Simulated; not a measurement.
# How the lattice of KI takes up heat

KI (space group Fm3̄m, No. 225), a = 6.817 Å. The phonons behind the curve were computed with LDA by linear response on a 4 × 4 × 4 mesh of wavevectors (a plane-wave cutoff of 420 eV and 8 × 8 × 8 k-points), at the computed lattice constants.

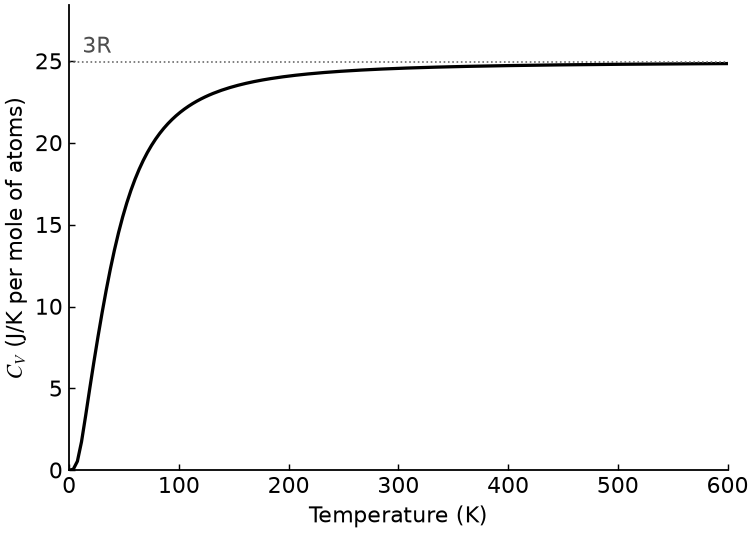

At 300 K the heat capacity is 24.6 J/K per mole of atoms, 98 % of the classical 3R = 24.9. It passes half of the classical value at 38 K. The highest phonon frequency is 146 cm⁻¹, which corresponds to 210 K: far below that temperature the stiffest modes are hardly excited. All of this is harmonic, at constant volume.

The run (DFPT phonons, LDA, KI, 2 atoms, k-mesh 8×8×8, cutoff 420 eV, q-mesh 4×4×4) took 2.3 min on 4 threads of Arm Neoverse V2, shared host.
